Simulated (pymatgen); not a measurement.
# Simulated X-ray powder pattern of CrB

CrB is orthorhombic, space group Cmcm (No. 63). What is shown is a simulation from the crystal structure: Co Kα radiation (1.7903 Å), from 0° to 115°, kinematic theory, the atoms at rest. Lines under 0.5 % of the strongest are left out.

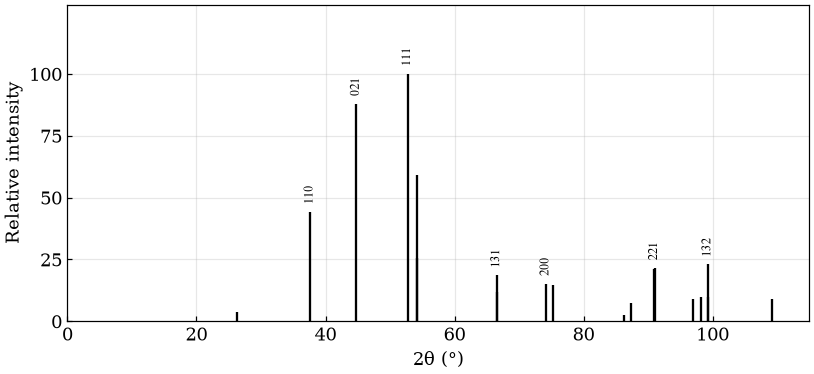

**Where would the line at 54.21° stand with Cr Kα radiation (2.291 Å)?** The spacing stays at 1.964 Å, so sin θ = 2.291 / (2 × 1.964) = 0.5832 and 2θ = 71.3°.

**Which spacing of lattice planes gives the strongest line?** d = λ / (2 sin θ) = 1.7903 / (2 × sin 26.355°) = 2.016 Å; the planes are (111).

Run time: 1.2 s on 1 thread of Arm Neoverse V2, shared host (pymatgen, X-ray powder pattern, CrB).
